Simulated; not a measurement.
# Co_Mg (0) in a 72-atom cell of MgF2 (P4_2/mnm), part 2 of 2

How does the lattice of MgF2 (P4_2/mnm) respond to Co_Mg at charge 0, and which states lie at the filling edge? The model is a cell of 72 host atoms with 1 Mg taken out and 1 Co put in.

Plane-wave PAW DFT, PBEsol; relaxation and single points of a defect supercell.

So far: Starting point; Relaxing the atoms, PBEsol.

## 3. Levels and charges at this geometry

Level of this step: plane-wave PAW DFT, PBEsol; single point of a neutral defect supercell on the structure relaxed with PBEsol; PAW set soft_1.

Defect states can disperse in a cell of this size, so the energy is taken again at a 2×2×2 shifted mesh, on the relaxed structure. This run also reports how far each state near the gap is spread, and the spin density at the nuclei.

The sampling is now a 2×2×2 shifted mesh.

Contents of q0_M3.point/input.yaml:

```yaml
crystal:
  checkpoint: "../q0_M3.relax.run"
  host: checkpoint
basis:
  ecutwfc: 420
  xc_grid: 2
hamiltonian:
  xc: pbesol
  pseudopotentials: { kind: paw, paw: { folder: soft_1 }, xc_functional: pbe }
kpoints:
  mp_grid: { grid: [2, 2, 2], shift: [0.5, 0.5, 0.5] }
magnetization:
  spin_polarized: true
  initial_magnetization: 3
  spin_locking: { lock_magnetization: hard }
scf:
  occupations: { method: fermi_dirac, width: 0.01 }
  max_iter: 100
output:
  forces: true
  eigenvalues: true
  charged_corrections:
    epsilon: [2.03, 2.03, 2.06]
    static_epsilon: [5.73, 5.73, 4.84]
    defect_position: [0.5, 0.5, 0.666667]
  eigenstates: { localisation: true }
  populations: true
  efg: {}
checkpoint:
  read: "../q0_M3.relax.run"
  write: "../q0_M3.point.run"
  compress: false
  write_wavefunctions: false
  write_every: 100000
```

The run is started by

```bash
dft run input.yaml --threads 4 --pin off --max-ram 15073MiB --backend cpu --events-out ev --progress --plain --runs-dir out
```

Numbers of over 12 decimals in the logs are rounded to 6 here.

The program printed:

```text
[...]
crystal.checkpoint: the structure is that of <dir>, a `relax` run, at its step 5: its result, under pbesol at a charge of 0 e; 72 atoms read, 1 with a starting moment; crystal.structure_sha256 for this input is
[...]
Crystal: 72 atoms, lattice volume = 791.292 Å³
Basis set: ecut = 420 eV, 15483 PW (Γ), exchange–correlation on 128×128×128 points (8 copies of the dense FFT grid, shifted against one another)
Bands: 365, of which v1, the nominal top of the filled ones, is band 292 counted from 1 (291 counted from 0)
Symmetry: 1 space group operations
[...]
k-points: 4 of 8 (time reversal used)
[...]
Starting moments: Σ|m| = 3 μB on 1 of 72 sites; this step starts from the density that it was given
[...]
SCF iter   3: F=-87605.903412 eV  HF=-87605.903412 eV  |F-HF|=1.47e-8  |Δ(HF+E_count)|=   1.03e-6  Δρ=2.23e-6 (↑1.18e-6 ↓2.23e-6)  dr2=3.43e-8  dr2_m=5.86e-9  M=3.000 μB ∫|m|=3.055 μB  ethr=1.72e-11  ⟨swp⟩=5.8  Hψ=10940  notcnv=0
SCF 1 converged in 3 iterations: F = -87605.903412 eV  dr2 = 3.43e-8
[...]
SCF converged after 3 iterations
Magnetization: 3.0000 μB (293.0000 up, 290.0000 down)
Absolute magnetization: 3.0507 μB (∫|ρ↑−ρ↓|, with the PAW one-centre terms)
[...]
Per-site moments (μB) at R_I (Å): [(-2.8436078910297716e-6, 0.821004), (3.8727333260499367e-7, 0.820497), (5.918109828198592e-5, 0.822034), [... 69 left out ...]
Free energy (F): -87605.903412 eV
[...]
Internal energy: -87605.903412 eV  (E = F + TS)
E sigma→0 (E₀):  -87605.903412 eV
Fermi energy:    6.190154 (↑ 7.184163, ↓ 6.190154) eV
[...]
--- Forces (eV/Å), atoms counted from 1 ---
  atom   1  Mg    -0.00881230    -0.00704529    -0.00034742
  atom   2  Mg     0.00053542    -0.00033598    -0.00448345
  [... 12 atoms left out ...]
  atom  15  F      0.00171588     0.00099280     0.00089002
  [... 12 atoms left out ...]
  atom  28  F      0.00193179    -0.00198176    -0.00244830
  [... 4 atoms left out ...]
  atom  33  F      0.00007446    -0.00075077     0.00009587
  atom  34  F      0.00383883    -0.00269156     0.00135093
  [... 13 atoms left out ...]
  atom  48  F     -0.00248912     0.00253577    -0.00218680
  [... 5 atoms left out ...]
  atom  54  F     -0.00246747     0.00269475     0.00156288
  [... 1 atom left out ...]
  atom  56  Mg    -0.00003469     0.00065350    -0.00512474
  [... 5 atoms left out ...]
  atom  62  Mg     0.00070953     0.00023455     0.00583014
  [... 5 atoms left out ...]
  atom  68  Co    -0.00009837     0.00063552    -0.00110033
  [... 2 atoms left out ...]
  atom  71  F     -0.00301999    -0.00252073     0.00089406
  [... 1 atom left out ...]
  max |Σ_I F_I| component: 5.27e-6 eV/Å
--- PAW observables at the nuclei: V_zz in 10²¹ V/m², potentials from the cell's mean, atoms counted from 1 ---
  [... 28 lines on atoms farther from the defect left out ...]
  atom  15  F  V_zz =    +5.864094   η = 0.8699   by run symmetry: allowed
            electrostatic potential = -735.383775 V   contact ρ = 3115.205093 e/Å³   contact ρ_s (e/Å³): all electrons +0.442016, valence +0.550085
  [... 24 lines on atoms farther from the defect left out ...]
  atom  28  F  V_zz =    -6.157829   η = 0.6792   by run symmetry: allowed
[...]
atom  33  F  V_zz =    -5.014272   η = 0.3423   by run symmetry: allowed
[...]
atom  34  F  V_zz =    -6.158687   η = 0.6793   by run symmetry: allowed
[...]
atom  48  F  V_zz =    -6.158642   η = 0.6789   by run symmetry: allowed
[...]
atom  54  F  V_zz =    -6.159173   η = 0.6793   by run symmetry: allowed
[...]
atom  56  Mg V_zz =    +0.554675   η = 0.6718   by run symmetry: allowed
[...]
atom  62  Mg V_zz =    +0.556209   η = 0.6692   by run symmetry: allowed
[...]
atom  68  Co V_zz =   -12.375641   η = 0.1335   by run symmetry: allowed
[...]
atom  71  F  V_zz =    +5.861741   η = 0.8702   by run symmetry: allowed
[...]
--- Band table (eV; the first three rows and the last of 8) ---
[...]
[... further k-points left out ...]
--- Löwdin populations: 72 sites ---
  site symbol       q [e]    m [muB]
     0     Mg      8.3442    -0.0000
     1     Mg      8.3441     0.0000
  [... 12 atoms left out ...]
    14      F      7.7174     0.0530
  [... 12 atoms left out ...]
    27      F      7.7244     0.0467
  [... 4 atoms left out ...]
    32      F      7.7765     0.0000
    33      F      7.7244     0.0467
  [... 13 atoms left out ...]
    47      F      7.7244     0.0467
  [... 5 atoms left out ...]
    53      F      7.7244     0.0467
  [... 1 atom left out ...]
    55     Mg      8.3443    -0.0002
  [... 5 atoms left out ...]
    61     Mg      8.3443    -0.0002
  [... 5 atoms left out ...]
    67     Co     15.6677     2.6950
  [... 2 atoms left out ...]
    70      F      7.7174     0.0530
  [... 1 atom left out ...]
  spilling = 0.004255 (of n_electrons = 583.000000)
```

It took 95 s on 4 threads of Intel Xeon 6975P-C (Granite Rapids), shared host; peak memory 5.4 GiB.

Under PBEsol at a 2×2×2 shifted mesh the largest force component on this structure is 0.01 eV/Å.

States next to the filling edge at the first k-point, on the run's own zero (eigenstates.tsv). The participation number counts the atoms that a state is spread over, of 72; bands count from 0.

```csv
spin,band,energy (eV),occupation,participation,largest share on,share
down,284,1.971,1.00,30.8,F11,0.06
down,285,1.988,1.00,32.3,F39,0.05
down,286,1.990,1.00,42.2,F65,0.04
down,287,2.196,1.00,48.0,F24,0.02
down,288,5.814,1.00,1.2,Co68,0.90
down,289,5.920,1.00,1.3,Co68,0.89
down,290,6.460,0.00,1.2,Co68,0.90
down,291,7.692,0.00,1.4,Co68,0.84
down,292,7.799,0.00,1.4,Co68,0.84
down,293,9.749,0.00,70.3,Co68,0.02
down,294,10.941,0.00,51.7,Co68,0.05
up,287,2.188,1.00,47.5,F24,0.03
up,288,3.180,1.00,1.7,Co68,0.77
up,289,4.200,1.00,1.2,Co68,0.90
up,290,4.339,1.00,1.3,Co68,0.87
up,291,4.607,1.00,1.9,Co68,0.71
up,292,4.652,1.00,1.9,Co68,0.72
up,293,9.717,0.00,68.5,Co68,0.03
up,294,10.867,0.00,45.7,Co68,0.07
up,295,11.005,0.00,56.3,F33,0.03
up,296,11.076,0.00,62.5,F3,0.03
up,297,11.905,0.00,48.3,Co68,0.06
```

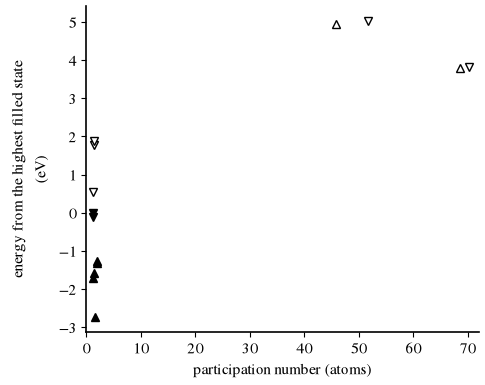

States next to the filling edge at the first k-point: energy against spread. Filled marks are occupied, open marks empty; triangles up and down are the spins.

Under PBEsol at the first k-point of a 2×2×2 shifted mesh, the highest filled state is spin down, spread over 1 of 72 atoms, and the lowest empty one, 0.54 eV above it, is spin down, spread over 1 of 72 atoms.

Löwdin populations of the atoms near the centre, and their excess over far atoms of the same element, which can also hold differences between inequivalent host sites (the log counts sites from 0):

```csv
atom,distance from the centre (Å),electrons,excess
Co68,0.00,15.668,-
F71,2.00,7.717,-0.059
F15,2.00,7.717,-0.059
F34,2.04,7.724,-0.052
F28,2.04,7.724,-0.052
F54,2.04,7.724,-0.052
F48,2.04,7.724,-0.052
Mg56,3.07,8.344,0.000
```

The largest moments in the atoms' spheres: Co68 2.54, F15 0.05, F71 0.05, F54 0.04, F28 0.04, F48 0.04 μB.

Contact couplings A = (2/3) μ0 ge μB gN μN ρs / (2S h), for each element's most abundant magnetic isotope:

```csv
atom,isotope,distance from the centre (Å),contact spin density (e/Å³),A (MHz)
Co68,59Co,0.00,-3.46,-180.7
F15,19F,2.00,0.442,91.9
F71,19F,2.00,0.442,91.8
F28,19F,2.04,0.416,86.5
F48,19F,2.04,0.416,86.5
F54,19F,2.04,0.416,86.5
F34,19F,2.04,0.416,86.5
F17,19F,4.57,0.0131,2.7
F69,19F,4.57,0.0131,2.7
F21,19F,4.68,0.00444,0.9
```

From the caveats of place-levels on the PBEsol run of this state at a 2×2×2 shifted mesh, each cut to its opening words:

- charge 0 (3 μB): flagged: stability check not made

## 4. What came out

```
charge                                                                 : 0
total moment                                                           : 3.00 μB, locked in the input
energy gained in the first finished relaxation of this state as set up : 0.92 eV, from the randomly displaced start
largest displacement from the ideal sites                              : 0.04 Å
neighbours of Co68                                                     : F 2.00, F 2.00, F 2.04, F 2.04, F 2.04, F 2.04 Å
move of Co68 off its site                                              : 0.00 Å
highest filled state at the first k-point                              : spin down, spread over 1 of 72 atoms
lowest empty state at the first k-point                                : 0.54 eV above it, spin down, spread over 1 of 72 atoms
largest moment in an atom's sphere                                     : 2.54 μB on Co68
largest contact hyperfine coupling                                     : -181 MHz (59Co, Co68)
```

**Reading.** At charge 0 the cell relaxes by 0.92 eV from its start (a figure that depends in part on that start) in its first finished relaxation; after the last one (PBEsol) atoms stand up to 0.04 Å from the ideal sites; at the first k-point the highest filled state is spread over 1 of 72 atoms and the lowest empty one lies 0.54 eV above it. place-levels (PBEsol) holds charge 0 at 3 μB (lowest) and 1 μB (0.71 eV over the lowest), and puts (+1/0) at 2.06 eV and (0/−1) at 6.18 eV above the valence top, with a gap of 6.89 eV. The energy fell by 0.922 eV from the randomly displaced start; against the sites as typed, F34 ends farthest off, by 0.04 Å, once the mean shift is taken out. Limits: PBEsol makes the gap too small and tends to spread out bound carriers.

[Logs are printed without paths, hosts, clocks, repeated set-up lines and the standing remarks that a program may print on its own settings, such as how far it seeks lower states.]

[Hosts, paths, dates, database ids (printed as entryN), source tags and the programs' standing remarks are cut or masked in the printed files.]

[A defect's name tells the site on which it was built; relaxed atoms can leave that site.]

[For some hosts the program warned that the k-mesh of the response run may be too coarse for force constants and the static dielectric constant; such warnings are not shown here.]
